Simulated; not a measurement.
## Molecular dynamics of Ga6Sb6

The run: molecular dynamics of Ga6Sb6 (Ga6Sb6 zinc blende bond rod). Method and program: RKS BLYP-d3bjatm/def2-SVP.

The geometry comes from this level: PBE-D4/def2-SVP.

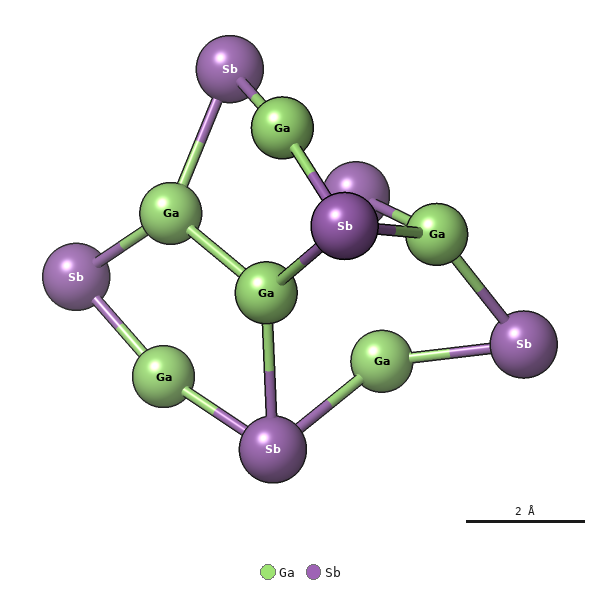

The starting structure (ball-and-stick view, seen at a tilt). Sticks mark near contacts.

**Input**
```yaml
crystal:
  periodic: [false, false, false]
  atoms:
    - {symbol: Ga, position_ang: [-1.728238, 0.622101, -1.975798]}
    - {symbol: Ga, position_ang: [-1.389051, 2.203471, 0.797893]}
    - {symbol: Ga, position_ang: [0.138746, -1.723712, -1.683191]}
    - {symbol: Ga, position_ang: [2.604006, -1.309896, 1.074249]}
    - {symbol: Ga, position_ang: [0.817129, 0.751771, -0.284723]}
    - {symbol: Ga, position_ang: [0.539489, 0.281821, 2.203200]}
    - {symbol: Sb, position_ang: [-1.420872, -1.308225, -3.684576]}
    - {symbol: Sb, position_ang: [-1.795042, -0.902495, 0.279125]}
    - {symbol: Sb, position_ang: [-0.466809, 2.915049, -1.538880]}
    - {symbol: Sb, position_ang: [-1.998229, 0.757557, 2.847977]}
    - {symbol: Sb, position_ang: [2.642469, -0.883595, -1.518086]}
    - {symbol: Sb, position_ang: [2.036002, -1.387248, 3.516711]}
basis:
  gaussian: {orbitals: def2-SVP}
hamiltonian: {xc: {name: BLYP}, dispersion: d3bjatm}
md: {timestep: 0.5 fs, n_steps: 25, ensemble: nvt_langevin, temperature: 500, initial_velocities: maxwell_boltzmann, friction: 0.01, seed: 564}
scf: {omitted_lower_state_checks: [starts]}
```

Machine: 2 CPU threads and a GPU, shared host.

Launch command:
```bash
dft run in.yaml --threads 2 --pin off --events-out ev --progress --plain --max-ram 32768MiB --backend cuda --devices 0, --max-vram 18GiB
```

**The program's output**
```
Functional definition: BLYP
  name "BLYP"
  cite "Becke, Phys. Rev. A 38, 3098 (1988) doi:10.1103/PhysRevA.38.3098"
  cite "Lee, Yang & Parr, Phys. Rev. B 37, 785 (1988) doi:10.1103/PhysRevB.37.785"
  parameter beta = 0.0042
  parameter a = 0.04918
  parameter b = 0.132
  parameter c = 0.2533
  parameter d = 0.349
  exchange = b88_x(beta = beta)
  correlation = lyp_c(a = a, b = b, c = c, d = d)
these checks for a lower state are left out or cut short: starts
4026 factors; their error is unknown
mean field evaluation 1: about -353460.2424 eV, gradient 7.0e1 eV
mean field evaluation 2: about -353415.0094 eV, gradient 1.3e2 eV
mean field evaluation 4: about -353463.7038 eV, gradient 2.5e1 eV
mean field evaluation 8: about -353466.5925 eV, gradient 6.9e0 eV
mean field evaluation 16: about -353466.6690 eV, gradient 7.7e-2 eV
mean field -353466.66900384 eV, -12989.6604975778 hartree, gradient 4.7e-5 eV, S^2 0.000000; 0 other end points of the search recorded, 0 dependent functions left out
the calculation of the forces begins
reference -353466.66944566 eV, -12989.6605138143 hartree; 162, 162 occupied and 186, 186 virtual orbitals, 4026 factors
md step     0: t =     0.00 fs  T =   458.3 K  F+E_penalty+E_count = -353469.81096826 eV  E_kin = 0.710930 eV  (40 SCF iters)
these checks for a lower state are left out or cut short: starts, cluster_reference, orbital_swaps, neighbouring_geometries, increment
4026 factors; their error is unknown
mean field evaluation 32: about -353466.6699 eV, gradient 7.5e-5 eV
mean field -353466.66987756 eV, -12989.6605296864 hartree, gradient 7.5e-5 eV, S^2 0.000000; 0 other end points of the search recorded, 0 dependent functions left out
[... from here on the field's lines of each further geometry are left out, up to the last ...]
md step     1: t =     0.50 fs  T =   459.3 K  F+E_penalty+E_count = -353469.81165667 eV  E_kin = 0.712444 eV  (35 SCF iters)
md step     2: t =     1.00 fs  T =   464.3 K  F+E_penalty+E_count = -353469.81207314 eV  E_kin = 0.720230 eV  (35 SCF iters)
md step     3: t =     1.50 fs  T =   464.8 K  F+E_penalty+E_count = -353469.81220492 eV  E_kin = 0.721002 eV  (35 SCF iters)
md step     4: t =     2.00 fs  T =   475.6 K  F+E_penalty+E_count = -353469.81202300 eV  E_kin = 0.737697 eV  (35 SCF iters)
md step     5: t =     2.50 fs  T =   470.2 K  F+E_penalty+E_count = -353469.81130793 eV  E_kin = 0.729385 eV  (35 SCF iters)
md step     6: t =     3.00 fs  T =   481.4 K  F+E_penalty+E_count = -353469.81014110 eV  E_kin = 0.746684 eV  (35 SCF iters)
md step     7: t =     3.50 fs  T =   433.3 K  F+E_penalty+E_count = -353469.80883715 eV  E_kin = 0.672148 eV  (35 SCF iters)
md step     8: t =     4.00 fs  T =   436.2 K  F+E_penalty+E_count = -353469.80747436 eV  E_kin = 0.676619 eV  (35 SCF iters)
md step     9: t =     4.50 fs  T =   436.3 K  F+E_penalty+E_count = -353469.80598318 eV  E_kin = 0.676810 eV  (35 SCF iters)
md step    10: t =     5.00 fs  T =   412.2 K  F+E_penalty+E_count = -353469.80433909 eV  E_kin = 0.639420 eV  (35 SCF iters)
md step    11: t =     5.50 fs  T =   414.5 K  F+E_penalty+E_count = -353469.80242677 eV  E_kin = 0.642964 eV  (35 SCF iters)
md step    12: t =     6.00 fs  T =   421.8 K  F+E_penalty+E_count = -353469.80031665 eV  E_kin = 0.654291 eV  (35 SCF iters)
md step    13: t =     6.50 fs  T =   399.6 K  F+E_penalty+E_count = -353469.79812123 eV  E_kin = 0.619902 eV  (35 SCF iters)
md step    14: t =     7.00 fs  T =   376.7 K  F+E_penalty+E_count = -353469.79580450 eV  E_kin = 0.584360 eV  (35 SCF iters)
md step    15: t =     7.50 fs  T =   370.8 K  F+E_penalty+E_count = -353469.79350404 eV  E_kin = 0.575218 eV  (34 SCF iters)
md step    16: t =     8.00 fs  T =   371.3 K  F+E_penalty+E_count = -353469.79100317 eV  E_kin = 0.575886 eV  (35 SCF iters)
md step    17: t =     8.50 fs  T =   392.1 K  F+E_penalty+E_count = -353469.78811901 eV  E_kin = 0.608174 eV  (35 SCF iters)
md step    18: t =     9.00 fs  T =   411.4 K  F+E_penalty+E_count = -353469.78495802 eV  E_kin = 0.638156 eV  (35 SCF iters)
md step    19: t =     9.50 fs  T =   367.4 K  F+E_penalty+E_count = -353469.78166802 eV  E_kin = 0.569936 eV  (35 SCF iters)
md step    20: t =    10.00 fs  T =   359.9 K  F+E_penalty+E_count = -353469.77839434 eV  E_kin = 0.558299 eV  (35 SCF iters)
md step    21: t =    10.50 fs  T =   367.1 K  F+E_penalty+E_count = -353469.77508692 eV  E_kin = 0.569386 eV  (35 SCF iters)
md step    22: t =    11.00 fs  T =   381.1 K  F+E_penalty+E_count = -353469.77159509 eV  E_kin = 0.591088 eV  (17 SCF iters)
md step    23: t =    11.50 fs  T =   386.4 K  F+E_penalty+E_count = -353469.76808067 eV  E_kin = 0.599332 eV  (35 SCF iters)
md step    24: t =    12.00 fs  T =   356.2 K  F+E_penalty+E_count = -353469.76475587 eV  E_kin = 0.552571 eV  (35 SCF iters)
the calculation of the forces begins
reference -353466.62717055 eV, -12989.6589602328 hartree; 162, 162 occupied and 186, 186 virtual orbitals, 4026 factors
these checks for a lower state are left out or cut short: starts
4026 factors; their error is unknown
mean field -353466.62672858 eV, -12989.6589439904 hartree, gradient 7.6e-5 eV, S^2 0.000000; 0 other end points of the search recorded, 0 dependent functions left out
the calculation of the forces begins
reference -353466.62717055 eV, -12989.6589602328 hartree; 162, 162 occupied and 186, 186 virtual orbitals, 4026 factors
md step    25: t =    12.50 fs  T =   379.1 K  F+E_penalty+E_count = -353469.76150734 eV  E_kin = 0.587988 eV  (17 SCF iters)
```

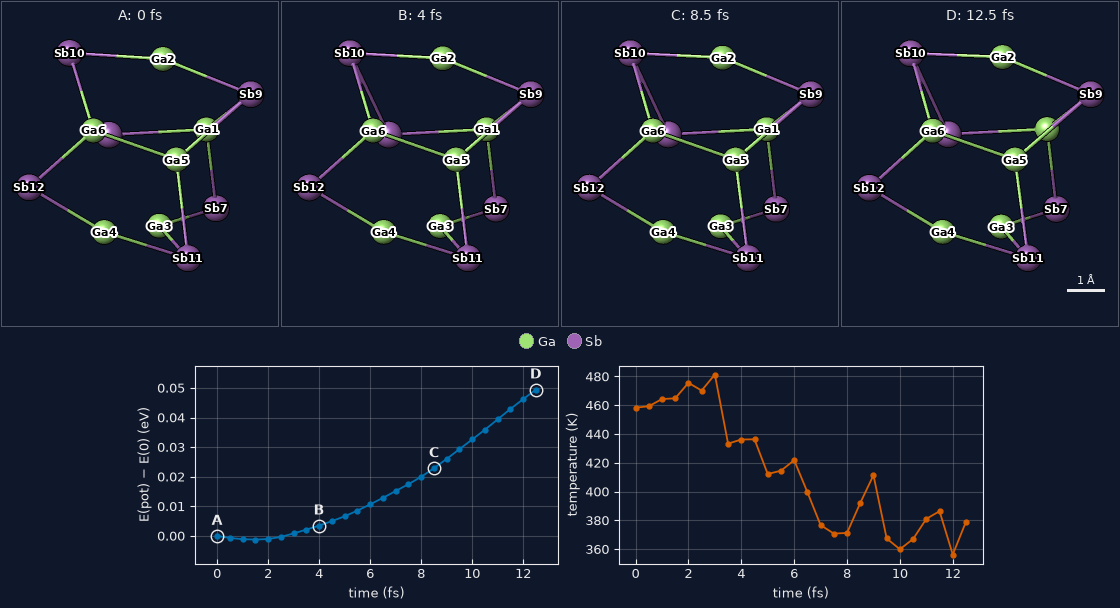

Frames of the molecular dynamics (ball-and-stick, seen at a tilt) above the curves, on which the letters mark them. The trajectory kept here has 26 frames over 12.5 fs. The temperature starts at 458 K, ranges from 356 to 481 K and averages 378 K over the second half. The potential energy ends 0.049 eV above its first value. After an unweighted best fit of the last frame on the first, the root-mean-square displacement is 0.04 Å.

```
Total energy: -353469.76194931 eV, -12989.7741612274 hartree
Atom 0 at    -1.756180     0.619523    -2.005635 Å, force    -0.248850    -0.105939     0.028304 eV/Å
Atom 1 at    -1.390036     2.249203     0.838076 Å, force     0.054124     0.562806    -0.457452 eV/Å
Atom 2 at     0.178382    -1.709045    -1.719808 Å, force    -0.290636    -0.357246     0.016885 eV/Å
Atom 3 at     2.605654    -1.331212     1.122880 Å, force     0.427923    -0.142879    -0.932463 eV/Å
Atom 4 at     0.834568     0.734839    -0.243083 Å, force     0.023340     0.300437    -0.107542 eV/Å
Atom 5 at     0.560478     0.276137     2.229157 Å, force    -0.092530     0.344710    -0.052880 eV/Å
Atom 6 at    -1.411475    -1.328117    -3.705248 Å, force    -0.057062    -0.056861    -0.190626 eV/Å
Atom 7 at    -1.788710    -0.894296     0.312947 Å, force    -0.117906    -0.260027    -0.305812 eV/Å
Atom 8 at    -0.489483     2.890363    -1.564992 Å, force     0.129104     0.225906     0.061633 eV/Å
Atom 9 at    -1.980401     0.777937     2.816114 Å, force    -0.367588    -0.203535     0.772426 eV/Å
Atom 10 at     2.642744    -0.890125    -1.515883 Å, force     0.488466     0.031057     0.054747 eV/Å
Atom 11 at     2.021380    -1.401645     3.499429 Å, force     0.051614    -0.338428     1.112781 eV/Å
Dipole moment:     0.027190     0.381730     0.066052 e Å
Checks for a lower state left out: starts
```

**Trajectory as extended XYZ (Å, eV, eV/Å), 9 of the 26 frames kept, from step=0 to step=25**
```
12
Properties=species:S:1:pos:R:3:forces:R:3 step=0 time_fs=0.0 energy=-353469.81097 temperature=458.3
Ga   -1.7282    0.6221   -1.9758   -0.2984   0.1087  -0.1772
Ga   -1.3891    2.2035    0.7979   -0.1830   0.3590   0.1524
Ga    0.1387   -1.7237   -1.6832    0.0368  -0.3453  -0.0017
Ga    2.6040   -1.3099    1.0742    0.2769  -0.1923   0.0155
Ga    0.8171    0.7518   -0.2847    0.2017   0.1708   0.0809
Ga    0.5395    0.2818    2.2032    0.0826   0.1507   0.1092
Sb   -1.4209   -1.3082   -3.6846   -0.0748  -0.0805  -0.3102
Sb   -1.7950   -0.9025    0.2791   -0.2253  -0.3331   0.0255
Sb   -0.4668    2.9150   -1.5389    0.0956   0.2743  -0.2234
Sb   -1.9982    0.7576    2.8480   -0.2041   0.0105   0.2953
Sb    2.6425   -0.8836   -1.5181    0.2442   0.0053  -0.2489
Sb    2.0360   -1.3872    3.5167    0.0481  -0.1279   0.2825
12
Properties=species:S:1:pos:R:3:forces:R:3 step=3 time_fs=1.5 energy=-353469.81221 temperature=464.8
Ga   -1.7331    0.6215   -1.9787   -0.2899   0.0880  -0.1493
Ga   -1.3894    2.2099    0.8027   -0.1562   0.3758   0.0882
Ga    0.1449   -1.7207   -1.6876   -0.0134  -0.3471  -0.0022
Ga    2.6028   -1.3116    1.0804    0.2969  -0.1859  -0.1073
Ga    0.8187    0.7505   -0.2807    0.1792   0.1879   0.0649
Ga    0.5408    0.2804    2.2061    0.0650   0.1791   0.0820
Sb   -1.4203   -1.3106   -3.6865   -0.0697  -0.0800  -0.2929
Sb   -1.7940   -0.9008    0.2843   -0.2102  -0.3281  -0.0207
Sb   -0.4704    2.9126   -1.5423    0.0975   0.2628  -0.1911
Sb   -1.9958    0.7597    2.8448   -0.2262  -0.0054   0.3456
Sb    2.6430   -0.8839   -1.5177    0.2753   0.0103  -0.2076
Sb    2.0326   -1.3894    3.5134    0.0517  -0.1573   0.3903
12
Properties=species:S:1:pos:R:3:forces:R:3 step=6 time_fs=3.0 energy=-353469.81014 temperature=481.4
Ga   -1.7374    0.6206   -1.9815   -0.2829   0.0674  -0.1216
Ga   -1.3895    2.2158    0.8084   -0.1268   0.3993   0.0139
Ga    0.1508   -1.7177   -1.6922   -0.0599  -0.3511  -0.0013
Ga    2.6018   -1.3138    1.0870    0.3182  -0.1783  -0.2405
Ga    0.8201    0.7486   -0.2764    0.1577   0.2049   0.0488
Ga    0.5428    0.2798    2.2096    0.0459   0.2070   0.0533
Sb   -1.4198   -1.3133   -3.6880   -0.0668  -0.0793  -0.2788
Sb   -1.7924   -0.8996    0.2892   -0.1970  -0.3219  -0.0645
Sb   -0.4742    2.9099   -1.5448    0.0999   0.2536  -0.1590
Sb   -1.9934    0.7621    2.8412   -0.2506  -0.0286   0.4068
Sb    2.6433   -0.8844   -1.5172    0.3086   0.0147  -0.1652
Sb    2.0296   -1.3915    3.5101    0.0536  -0.1877   0.5082
12
Properties=species:S:1:pos:R:3:forces:R:3 step=9 time_fs=4.5 energy=-353469.80598 temperature=436.3
Ga   -1.7410    0.6195   -1.9843   -0.2772   0.0453  -0.0962
Ga   -1.3893    2.2211    0.8147   -0.0929   0.4301  -0.0752
Ga    0.1562   -1.7150   -1.6967   -0.1038  -0.3555  -0.0015
Ga    2.6011   -1.3168    1.0929    0.3393  -0.1693  -0.3735
Ga    0.8221    0.7466   -0.2723    0.1342   0.2229   0.0350
Ga    0.5454    0.2799    2.2132    0.0255   0.2321   0.0233
Sb   -1.4188   -1.3159   -3.6903   -0.0639  -0.0778  -0.2634
Sb   -1.7913   -0.8995    0.2933   -0.1821  -0.3098  -0.1027
Sb   -0.4771    2.9066   -1.5476    0.0998   0.2449  -0.1204
Sb   -1.9907    0.7654    2.8376   -0.2755  -0.0616   0.4728
Sb    2.6433   -0.8846   -1.5171    0.3427   0.0157  -0.1247
Sb    2.0276   -1.3931    3.5066    0.0538  -0.2171   0.6264
12
Properties=species:S:1:pos:R:3:forces:R:3 step=12 time_fs=6.0 energy=-353469.80032 temperature=421.8
Ga   -1.7443    0.6188   -1.9872   -0.2708   0.0197  -0.0757
Ga   -1.3890    2.2264    0.8209   -0.0589   0.4614  -0.1653
Ga    0.1611   -1.7125   -1.7008   -0.1502  -0.3594  -0.0052
Ga    2.6010   -1.3198    1.0983    0.3600  -0.1621  -0.4990
Ga    0.8247    0.7446   -0.2674    0.1094   0.2426   0.0122
Ga    0.5484    0.2799    2.2163   -0.0017   0.2570   0.0015
Sb   -1.4178   -1.3183   -3.6934   -0.0588  -0.0732  -0.2413
Sb   -1.7907   -0.8993    0.2969   -0.1680  -0.2978  -0.1374
Sb   -0.4797    2.9034   -1.5511    0.1002   0.2346  -0.0762
Sb   -1.9889    0.7685    2.8340   -0.2928  -0.0951   0.5335
Sb    2.6431   -0.8851   -1.5174    0.3773   0.0180  -0.0864
Sb    2.0260   -1.3945    3.5031    0.0543  -0.2458   0.7395
12
Properties=species:S:1:pos:R:3:forces:R:3 step=16 time_fs=8.0 energy=-353469.79100 temperature=371.3
Ga   -1.7487    0.6185   -1.9911   -0.2637  -0.0231  -0.0541
Ga   -1.3893    2.2328    0.8272   -0.0191   0.5001  -0.2705
Ga    0.1670   -1.7099   -1.7063   -0.2060  -0.3629  -0.0082
Ga    2.6021   -1.3233    1.1059    0.3826  -0.1547  -0.6452
Ga    0.8276    0.7417   -0.2605    0.0832   0.2635  -0.0239
Ga    0.5523    0.2799    2.2200   -0.0337   0.2849  -0.0174
Sb   -1.4164   -1.3218   -3.6976   -0.0537  -0.0627  -0.2104
Sb   -1.7904   -0.8981    0.3020   -0.1511  -0.2863  -0.1855
Sb   -0.4828    2.8991   -1.5563    0.1047   0.2277  -0.0224
Sb   -1.9867    0.7720    2.8290   -0.3138  -0.1331   0.6093
Sb    2.6430   -0.8867   -1.5176    0.4167   0.0232  -0.0352
Sb    2.0234   -1.3965    3.5010    0.0539  -0.2766   0.8637
12
Properties=species:S:1:pos:R:3:forces:R:3 step=19 time_fs=9.5 energy=-353469.78167 temperature=367.4
Ga   -1.7509    0.6190   -1.9948   -0.2603  -0.0606  -0.0356
Ga   -1.3893    2.2376    0.8317    0.0108   0.5293  -0.3484
Ga    0.1711   -1.7093   -1.7108   -0.2415  -0.3625  -0.0057
Ga    2.6031   -1.3262    1.1121    0.3995  -0.1500  -0.7512
Ga    0.8304    0.7389   -0.2554    0.0597   0.2813  -0.0508
Ga    0.5550    0.2791    2.2226   -0.0529   0.3038  -0.0296
Sb   -1.4147   -1.3241   -3.7009   -0.0526  -0.0548  -0.1916
Sb   -1.7901   -0.8969    0.3058   -0.1388  -0.2780  -0.2256
Sb   -0.4854    2.8961   -1.5598    0.1129   0.2262   0.0158
Sb   -1.9846    0.7744    2.8249   -0.3332  -0.1620   0.6704
Sb    2.6429   -0.8881   -1.5175    0.4446   0.0244   0.0007
Sb    2.0220   -1.3982    3.5004    0.0517  -0.2969   0.9514
12
Properties=species:S:1:pos:R:3:forces:R:3 step=22 time_fs=11.0 energy=-353469.77159 temperature=381.1
Ga   -1.7536    0.6193   -1.9997   -0.2547  -0.0855  -0.0072
Ga   -1.3892    2.2429    0.8350    0.0341   0.5494  -0.4075
Ga    0.1747   -1.7091   -1.7157   -0.2652  -0.3604   0.0051
Ga    2.6042   -1.3289    1.1178    0.4151  -0.1461  -0.8491
Ga    0.8323    0.7366   -0.2499    0.0425   0.2912  -0.0770
Ga    0.5582    0.2777    2.2257   -0.0769   0.3273  -0.0438
Sb   -1.4129   -1.3261   -3.7033   -0.0558  -0.0534  -0.1888
Sb   -1.7890   -0.8955    0.3094   -0.1295  -0.2698  -0.2648
Sb   -0.4874    2.8933   -1.5627    0.1204   0.2250   0.0415
Sb   -1.9825    0.7766    2.8206   -0.3486  -0.1852   0.7230
Sb    2.6428   -0.8894   -1.5168    0.4664   0.0272   0.0303
Sb    2.0215   -1.3998    3.4997    0.0522  -0.3197   1.0382
12
Properties=species:S:1:pos:R:3:forces:R:3 step=25 time_fs=12.5 energy=-353469.76151 temperature=379.1
Ga   -1.7562    0.6195   -2.0056   -0.2488  -0.1059   0.0283
Ga   -1.3900    2.2492    0.8381    0.0541   0.5628  -0.4575
Ga    0.1784   -1.7090   -1.7198   -0.2906  -0.3572   0.0169
Ga    2.6057   -1.3312    1.1229    0.4279  -0.1429  -0.9325
Ga    0.8346    0.7348   -0.2431    0.0233   0.3004  -0.1075
Ga    0.5605    0.2761    2.2292   -0.0925   0.3447  -0.0529
Sb   -1.4115   -1.3281   -3.7052   -0.0571  -0.0569  -0.1906
Sb   -1.7887   -0.8943    0.3129   -0.1179  -0.2600  -0.3058
Sb   -0.4895    2.8904   -1.5650    0.1291   0.2259   0.0616
Sb   -1.9804    0.7779    2.8161   -0.3676  -0.2035   0.7724
Sb    2.6427   -0.8901   -1.5159    0.4885   0.0311   0.0547
Sb    2.0214   -1.4016    3.4994    0.0516  -0.3384   1.1128
```

**Key numbers**

```csv
quantity,value
outcome,finished
mean temperature over the second half,378 K
trajectory,"25 steps, 12.5 fs"
ensemble,nvt_langevin
temperature in the input,500 K
time step,0.5 fs
potential energy (last step),−353469.7619 eV
mean-field energy (last step),−353466.6272 eV
dispersion energy (last step),−3.1348 eV
SCF solution under orbital rotations (last step),stable
largest force (length of the vector) (last step),1.164 eV/Å
dipole moment (last step),1.87 D
wall time,1.7 min (CPU time 2.3 min)
peak memory,1.1 GiB
```

**Remarks**

So short a trajectory is not equilibrated. The logged temperature at the start can lie below the typed one, since it is counted over all degrees of freedom.

Hardware used: one NVIDIA H100 GPU, with 2 threads of AMD EPYC 7R13. The machine and GPU were shared with other jobs. The program was a development build.
